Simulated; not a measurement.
# EuCd₂Sb₂: which moments are parallel?

EuCd₂Sb₂ (space group P3̄m1, No. 164). Collinear spins, PBEsol+U. Red arrows stand for moments up, blue ones for moments down; the arrows' direction in space is only a way to draw them. Other atoms are drawn small. Thin lines mark a cell that repeats in the calculation.

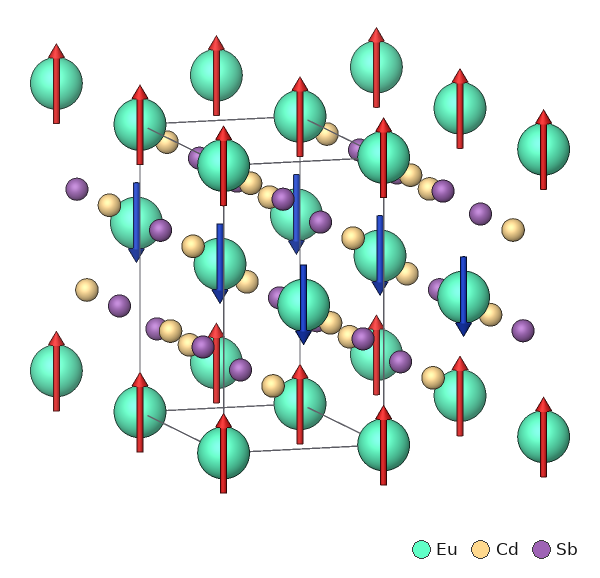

The Eu atoms carry 6.96 μB each, as the program attributes them to the atoms. Counted once each, as many moments point up as down, so the order is antiferromagnetic; the picture shows some atoms more than once. Seen from any one Eu atom, of the 6 Eu at 4.74 Å, 2 are parallel and 4 antiparallel. Whether this order is the lowest in energy takes runs of other orders to tell.

The run (SCF, PBEsol+U, spin-polarised, EuCd2Sb2, 10 atoms, k-mesh 12×6×6, cutoff 420 eV) took 2.2 min on 4 threads of Arm Neoverse V1, shared host.
